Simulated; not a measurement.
## CaF2 (Fluorite): the HSE06 gap against the k mesh of the hybrid

Aim: see how gap, energy and time of CaF2 (Fluorite) follow the k mesh of the hybrid.

Main program and level: unnamed code; DFT, HSE06, plane waves, PAW.

## Step 1: The starting structure

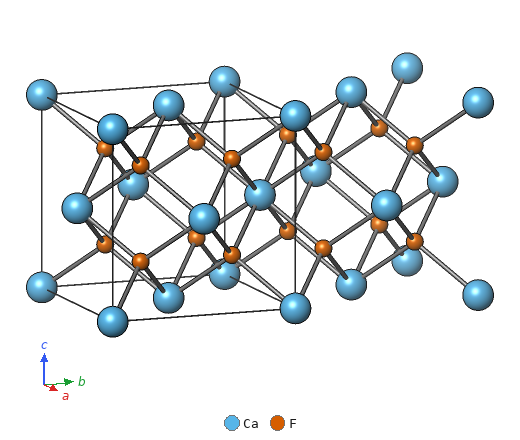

Start, viewed slightly off an axis; calcium blue, fluorine orange. 1×2×1 cells are drawn. This picture shows the conventional cell, with its axes. Some periodic images of atoms are drawn too.

The cell and positions come from the Crystallography Open Database and are kept as given unless a step says otherwise. The default PAW set here is soft_2. Its files were made with PBE.

## Step 2: k mesh of the hybrid: 2×2×2

Contents of input.yaml:

```yaml
crystal:
  lattice:
    - [0.0, 2.731, 2.731]
    - [2.731, 0.0, 2.731]
    - [2.731, 2.731, 0.0]
  atoms:
    - { symbol: Ca, position: [0.0, 0.0, 0.0] }
    - { symbol: F, position: [0.25, 0.25, 0.25] }
    - { symbol: F, position: [0.75, 0.75, 0.75] }
kpoints:
  mp_grid: { grid: [2, 2, 2] }
  band_path:
    path:
      - [0.0, 0.0, 0.0]
      - [0.5, 0.0, 0.5]
      - [0.625, 0.25, 0.625]
      - [0.375, 0.375, 0.75]
      - [0.5, 0.5, 0.5]
      - [0.5, 0.25, 0.75]
    npoints: 1
hamiltonian:
  xc: hse06
scf:
  occupations: { method: fixed }
  n_extra_bands: 5
output:
  eigenvalues: true
  write_density: true
  write_potential: true
  elf: true
  volumetric_format: npy
```

Run with:

```
$ dft run input.yaml --threads 3 --pin off --max-ram 92160MiB --backend cuda --events-out ev --progress --plain --runs-dir out --devices 1 --max-vram 13GiB  # rebuilt from the run's record
```

Numbers of over 12 decimals in the logs are rounded to 6 here.

Output:

```text
scf.n_extra_bands = 5 over 12 filled bands (N_el = 24.0): the run solves 17 bands
exact exchange: scf.exx.singularity resolves to wigner_seitz, which cuts the screened interaction at the faces of the exchange supercell's Wigner-Seitz cell, so that each pair interacts once, at the shortest of its separations (the periodic images that this leaves out come, for a point-like exchange hole, to about 0.133 eV on a filled level). The cut falls within the interaction's reach, and what an exchange supercel [...]
GPUs: using 1 of 1 available (devices: 1).
Engine: dft, x86_64-unknown-linux-gnu
Pseudopotentials: kind: paw
Pseudopotential: Ca, paw, valence charge 10, recommended cutoff 420 eV (normal), Ca.paw
Pseudopotential: F, paw, valence charge 7, recommended cutoff 420 eV (normal), F.paw
Functional definition: HSE06
  parameter a = 0.25
  parameter omega = 0.11/bohr
  exchange = pbe_x - a*pbe_x_sr(omega) + a*exact_x_sr(omega)
  correlation = pbe_c
davidson cushion auto → on  (no smearing: the cushion is to keep the highest requested band from converging to the state above it; pin scf.eigensolver.cushion to override)
device memory: the entry about to start is reckoned to put 0.8 GiB on a device that reports 69.3 GiB free (of which the cap on the GPU budget leaves the run 13.0 GiB)
GPU FFT provider: cuFFT
GPU libraries: cuBLAS 13.8.2, cuFFT 12.4.0, cuSOLVER 12.3.4
Crystal: 3 atoms, lattice volume = 40.738 Å³
Basis set: ecut = 420 eV, 821 PW (Γ)
Bands: 17, of which v1, the nominal top of the filled ones, is band 12 counted from 1 (11 counted from 0)
Symmetry: 48 space group operations
Space group: Fm-3m (ITA 225), of the structure as read, at distance tolerance 3.4e-5 Å
k-points: 3 of 8
Non-local potential: Ca, projectors of the file, l = 0: 3, l = 1: 2, l = 2: 2
Non-local potential: F, projectors of the file, l = 0: 2, l = 1: 2, l = 2: 1
PAW form: soft (Blöchl's): semilocal exchange-correlation on the pseudo side does not see the compensation charge
PAW frozen core: Ca, regenerated for the run's functional, and the local potential with it (the file was generated under x = pbe(κ = 0.804, μ = 0.219515), c = pbe(β = 0.066725))
PAW frozen core: F, regenerated for the run's functional, and the local potential with it (the file was generated under x = pbe(κ = 0.804, μ = 0.219515), c = pbe(β = 0.066725))
PAW one-centre angular grid: Ca, 110 points (default); XC on 64 Gauss nodes
PAW one-centre angular grid: F, 110 points (default); XC on 64 Gauss nodes
Initial density: superposition of atomic densities (neutral atoms: chi_scale 0, normalization atom), corrected by the library's trained network
Initial wavefunctions: pseudopotential atomic-orbital guess
GPU buffer pool allocated for 19683 grid points (all kernels)
GPU transforms: local potential and band sums: pruned to the plane-wave sphere, on 25×25×25
Functional: x = pbe(κ = 0.804, μ = 0.219515), c = pbe(β = 0.066725), warm-up for x = pbe(κ = 0.804, μ = 0.219515) + 0.25 (exact − pbe) at short range (hse, ω = 0.207870 Å⁻¹), c = pbe(β = 0.066725); HSE06 as pw.x's `hse` composes it (authors' and Libxc's form: `xc: wpbeh`)
SCF iter   1: F=—  HF=-3439.766554 eV  |F-HF|=—  |Δ(HF+E_count)|=         —  Δρ=1.25e-3  dr2=4.93e-4  ethr=1.77e-3  ⟨swp⟩=3.0  Hψ=371  notcnv=0
preconditioner: auto → none  [insulator: Δε(μ)=7.304 eV  Ē_g=18.766 eV  n_scr=14 (ndim 8)  ℏωp=27.3 eV  f_vac=0.118]
SCF iter   2: F=-3439.766690 eV  HF=-3439.766710 eV  |F-HF|=2.03e-5  |Δ(HF+E_count)|=   1.56e-4  Δρ=8.24e-4  dr2=1.32e-4  ethr=2.05e-6  ⟨swp⟩=4.0  Hψ=168  notcnv=0
SCF 1 stopped early in 2 iterations: F = -3439.766690 eV  dr2 = 1.32e-4
  greatest PAW one-centre occupation: 0.995 electrons in one spin orbital (limit 2), on the Ca atom at site 0 (counted from 0), in its partial waves of l = 0
device memory: the entry about to start is reckoned to put 1.1 GiB on a device that reports 68.6 GiB free (of which the cap on the GPU budget leaves the run 13.0 GiB)
[...]
SCF iter   3: F=—  HF=-3440.342731 eV  |F-HF|=—  |Δ(HF+E_count)|=   5.92e-3  Δρ=2.34e-3  dr2=1.59e-3  ethr=5.49e-6  ⟨swp⟩=4.0  Hψ=160  notcnv=0
SCF iter   4: F=—  HF=-3440.342138 eV  |F-HF|=—  |Δ(HF+E_count)|=   5.92e-4  Δρ=8.75e-4  dr2=2.19e-4  ethr=5.49e-6  ⟨swp⟩=3.0  Hψ=126  notcnv=0
iter 5 solved again at ethr=2.47e-9 eV; its pass at ethr=6.96e-7 eV (dr2=5.94e-7 eV) is discarded
SCF iter   5: F=—  HF=-3440.342074 eV  |F-HF|=—  |Δ(HF+E_count)|=   6.46e-5  Δρ=7.67e-5  dr2=2.68e-5  ethr=2.47e-9  ⟨swp⟩=4.0  Hψ=286  notcnv=0
eigensolver tolerance schedule calibrated: the retry pair's looser diagonalisation under-reported the residual by θ = 0.43 (0.17/decade); ethr = c·dr2/N_el runs at the constant in force after the calibration composes with the one it found (an armed cap, an earlier calibration), c = 3.3e-2
SCF iter   6: F=—  HF=-3440.342360 eV  |F-HF|=—  |Δ(HF+E_count)|=   2.86e-4  Δρ=5.45e-4  dr2=7.74e-5  ethr=1.42e-9  ⟨swp⟩=5.0  Hψ=220  notcnv=0
SCF iter   7: F=-3440.342333 eV  HF=-3440.342334 eV  |F-HF|=2.01e-7  |Δ(HF+E_count)|=   2.65e-5  Δρ=3.61e-5  dr2=5.45e-7  ethr=1.42e-9  ⟨swp⟩=5.0  Hψ=202  notcnv=0
SCF 2 stopped early in 7 iterations: F = -3440.342333 eV  dr2 = 5.45e-7
  greatest PAW one-centre occupation: 0.996 electrons in one spin orbital (limit 2), on the Ca atom at site 0 (counted from 0), in its partial waves of l = 0
hybrid outer 1: dexx = +8.697e-3 eV, tail = 1.32e-5 eV
GPU FFT provider: cuFFT
GPU libraries: cuBLAS 13.8.2, cuFFT 12.4.0, cuSOLVER 12.3.4
GPU buffer pool allocated for 19683 grid points (all kernels)
GPU transforms: local potential and band sums: pruned to the plane-wave sphere, on 25×25×25
Exchange kernel: α = 0.2500, screened, ω = 0.2079 Å⁻¹, Wigner–Seitz truncation, v(0) = 691.3869 eV·Å³, q-mesh 2×2×2, nearest image of the exchange supercell L = 7.72 Å, pair-density grid 18×18×18, without the augmentation charges, whose exchange is taken in its separable form by FFT convolution over the k-point mesh (sized by the pseudopotential files, 24×24×24 at the most), smooth part of the exact exchange by density-matrix convolution in up to 130.8 MiB of GPU memory as planned if the GPU has room (build and FFT work areas not counted)
Frozen-core exchange: fock
SCF iter   1: F=—  HF=-3440.342473 eV  |F-HF|=—  |Δ(HF+E_count)|=         —  Δρ=7.04e-5  dr2=1.36e-6  ethr=2.74e-7  ⟨swp⟩=3.0  Hψ=135  notcnv=0
preconditioner: auto → none  [insulator: Δε(μ)=9.371 eV  Ē_g=21.845 eV  n_scr=14 (ndim 8)  ℏωp=27.3 eV  f_vac=0.131]
iter 2 solved again at ethr=2.39e-10 eV; its pass at ethr=5.23e-9 eV (dr2=5.74e-8 eV) is discarded
SCF iter   2: F=-3440.342473 eV  HF=-3440.342473 eV  |F-HF|=9.05e-9  |Δ(HF+E_count)|=   3.64e-7  Δρ=2.29e-5  dr2=6.92e-8  ethr=2.39e-10  ⟨swp⟩=2.7  Hψ=263  notcnv=0
SCF 3 converged in 2 iterations: F = -3440.342473 eV  dr2 = 6.92e-8
hybrid outer 2: dexx = +1.668e-7 eV, tail = 1.68e-7 eV, Δε = 1.31e-3 eV (about 1.76e-4 eV left of the loop's levels)
device memory: the entry about to start is reckoned to put 0.3 GiB on a device that reports 65.2 GiB free (of which the cap on the GPU budget leaves the run 13.0 GiB)
NSCF: frozen V_eff on 6 k-points
hybrid SCF converged: 2 outer / 9 inner (+2 warm-up), last move |dexx| = 1.67e-7 eV, tail = 1.68e-7 eV
Stability not checked: this state was not tested for a lower state beside it, because the functional holds exact exchange (a hybrid, or Hartree-Fock), whose exchange loop this test does not read (fock_operator; see scf.lower_state_search)
Free energy (F): -3440.342473 eV
Frozen-core exchange: fock
Harris-Foulkes:  -3440.342473 eV  (|F-HF|=9.05e-9)
Internal energy: -3440.342473 eV  (E = F + TS)
E sigma→0 (E₀):  -3440.342473 eV
Fermi energy:    1.731926 eV
--- Per-component energies (eV) ---
  E_band       = -239.208324
  E_kinetic    = 697.897891
  E_local      = -1791.245648  (includes V_loc(G=0)·N_el)
  E_nonlocal   = 207.079082
  E_hartree    = 639.661098
  E_xc         = -239.056129
  E_vxc        = -300.230674  (∫ρ·V_xc dr)
  E_exx        = -82.469640  (= α·E_x^exact, valence–valence)
  E_paw        = -1238.610235  (= ΣΔE_a)
  E_vpaw       = -167.090363  (= ΣTr[D̂ρ^β])
  E_aug_tail   = 0.004092  (compensation charges beyond the density's cutoff)
  E_ewald      = -1633.390363
  E_core_change = -0.212621  (= ΣΔE_core)
  E_smearing   = -0.000000  (= −TS)
  E_closure    = -0.000000  (closes the sum)
  Σ components = -3440.342473   (vs F -3440.342473, Δ=4.55e-13)
--- Band table (eV) ---
  k-point 0: bands = [... 8 lower, -0.4583, 1.4604, 1.4604, 1.4604, 11.1022, 13.5208, 13.5208, 15.7860, ... 1 higher]
  k-point 1: bands = [... 8 lower, 0.3923, 0.4496, 0.8442, 0.8442, 13.7443, 13.7443, 14.1336, 14.5445, ... 1 higher]
  k-point 2: bands = [... 8 lower, -0.0113, 1.3687, 1.3687, 1.7319, 12.1743, 13.9126, 14.5827, 15.4171, ... 1 higher]
```

Run time: 11 s. Hardware: 1 × NVIDIA H100 80GB HBM3 (shared by 6 runs) with 3 threads of AMD EPYC 7R13 (Zen 3), shared host; peak memory 1 GiB.

This step gave:

- gap: 9.370 eV
- valence top at: X
- conduction bottom at: Γ
- least direct gap: 9.642 eV
- exact-exchange fraction: 0.25

The gap is indirect, with the least direct gap 0.27 eV higher.

## Step 3: k mesh of the hybrid: 4×4×4

input.yaml, as its differences from that of step 2:

```diff
@@ -10,3 +10,3 @@
 kpoints:
-  mp_grid: { grid: [2, 2, 2] }
+  mp_grid: { grid: [4, 4, 4] }
   band_path:
@@ -27,5 +27 @@
   eigenvalues: true
-  write_density: true
-  write_potential: true
-  elf: true
-  volumetric_format: npy
```

Output:

```text
[...]
GPUs: using 1 of 1 available (devices: 1).
[...]
GPU FFT provider: cuFFT
GPU libraries: cuBLAS 13.8.2, cuFFT 12.4.0, cuSOLVER 12.3.4
Crystal: 3 atoms, lattice volume = 40.738 Å³
Basis set: ecut = 420 eV, 821 PW (Γ)
Bands: 17, of which v1, the nominal top of the filled ones, is band 12 counted from 1 (11 counted from 0)
[... 1 set-up line as in the run before ...]
[...]
k-points: 8 of 64
[...]
Fermi energy:    1.715323 eV
[...]
--- Band table (eV; the first three rows and the last of 8) ---
  k-point 0: bands = [... 8 lower, -0.4740, 1.4483, 1.4483, 1.4483, 11.0851, 13.5219, 13.5219, 15.7889, ... 1 higher]
  k-point 1: bands = [... 8 lower, -0.0316, 0.8850, 1.1861, 1.1861, 12.4317, 13.6310, 13.6310, 15.3380, ... 1 higher]
  k-point 2: bands = [... 8 lower, 0.3751, 0.4349, 0.8312, 0.8312, 13.7453, 13.7453, 14.1314, 14.5352, ... 1 higher]
  k-point 7: bands = [... 8 lower, 0.6256, 0.6256, 1.4420, 1.6200, 12.5233, 14.1729, 14.3375, 14.3375, ... 1 higher]
[key lines of the parts left out:]
Free energy (F): -3440.370832 eV
```

Elapsed: 14 s, on 1 × NVIDIA H100 80GB HBM3 (shared by 6 runs) with 3 threads; peak memory 1 GiB; 7.3 s of CPU time.

This step gave:

```yaml
gap: 9.370 eV
valence_top_at: X
conduction_bottom_at: Γ
least_direct_gap: 9.637 eV
```

The gap is 9.370 eV, −0.001 eV from the run before at this level.

## Step 4: The series

Differences are against the last row; a negative gap means that bands overlap, and a run with a band path holds that path's time. Times are wall times on 1 × NVIDIA H100 80GB HBM3 (shared by 6 runs) with 3 threads of AMD EPYC 7R13 (Zen 3), shared host, good to a factor of about two.

| k mesh of the hybrid | gap (eV) | direct gap (eV) | gap error (eV) | energy error (meV/atom) | irreducible k | time |
| --- | --- | --- | --- | --- | --- | --- |
| 2×2×2 | 9.370 | 9.642 | +0.001 | +9.5 | 3 | 11 s |
| 4×4×4 | 9.370 | 9.637 | +0.000 | +0.0 | 8 | 14 s |

## Step 5: Results

* 2×2×2: 9.370 eV
* 4×4×4: 9.370 eV

In words: The gap holds to 0.02 eV from 2×2×2 on, the cheapest setting tried. At 2×2×2 the gap is off by +0.001 eV and the energy by +9 meV/atom. The gap is read over the mesh and added points near the edges, so meshes differ mainly through the density and, for a hybrid, the exchange operator.

[Paths, hosts, dates, memory and timing lines, banners, echoed tables and standing remarks are left out of the program output.]

[Logs are printed without paths, hosts, clocks, repeated set-up lines and the standing remarks that a program may print on its own settings, such as how far it seeks lower states.]

[Runs of the session that timed out or met a known fault of the program may be left out.]

[Cells called generated may have been cut or substituted from an entry of the Crystallography Open Database or the Materials Project.]

[Hosts, paths, dates, database ids (printed as entryN), source tags and the programs' standing remarks are cut or masked in the printed files.]
